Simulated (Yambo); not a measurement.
System: zincblende AlN, space group F-43m (No. 216), 2 atoms in the primitive cell; cubic a = 4.368 Å. Starting point: PBEsol, PseudoDojo 0.4.1 SR PBEsol standard, no spin polarisation, no spin-orbit coupling, 6×6×6 k mesh, 1143 eV cutoff, fixed occupations (Yambo). Many-body step: G0W0 with frequency dependence of W plasmon pole, bands in the response 154, bands in the self-energy 154, cutoff of the response matrix 12 Ry and cutoff of exchange and Vxc 84 Ry.

In PBEsol the smallest gap over these k points is 3.19 eV, with direct gaps of 4.12 eV at Γ and 4.99 eV at X.

Q: What does G0W0 give?

A: Over the k points that were corrected, the smallest gap goes from 3.19 eV in PBEsol (Γ to X) to 4.69 eV in G0W0 (Γ to X), a change of +1.50 eV (+47 %). Counted from the valence top, the lowest empty level moves by +1.57 eV at Γ and +1.50 eV at X: a spread of 0.07 eV on a mean of 1.54 eV, so one scissor shift describes this level well. Only two empty levels a point were corrected, so a higher one could drop under them. The top filled level also moves against the valence top, by −0.22 eV at X. The quasiparticle weight (renormalisation factor) lies between 0.79 and 0.84 for the top filled and first empty levels.

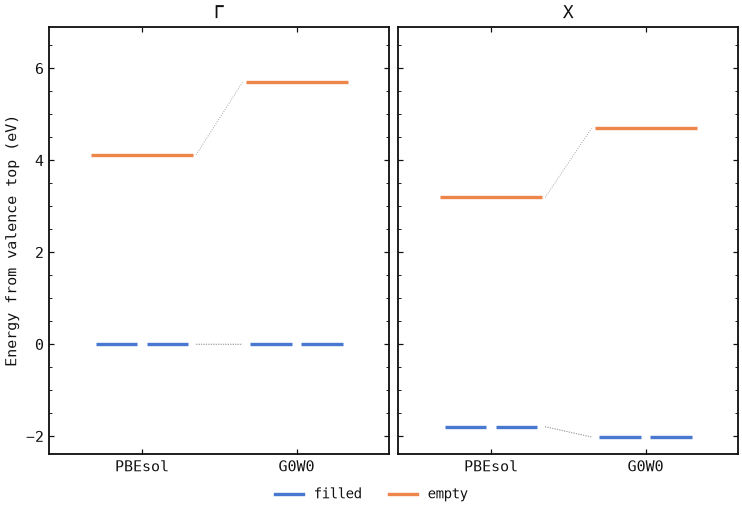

Levels at Γ and X in PBEsol and in G0W0, each set counted from its own valence top. Only the states that were corrected are drawn, so degenerate partners can be missing.

| k point | PBEsol direct gap (eV) | G0W0 direct gap (eV) |
| --- | --- | --- |
| Γ | 4.12 | 5.69 |
| X | 4.99 | 6.71 |

The k mesh is thin for GW. The usual form of AlN is wurtzite. Bands, cutoffs and mesh are finite, so these values aren't at the basis limit.

Time and hardware: a run of the Yambo calculation behind this (2 atoms in its input) took 7.2 min (wall time) on one thread of Arm Neoverse V2. The host was shared with other jobs. The ground-state run before it isn't counted.
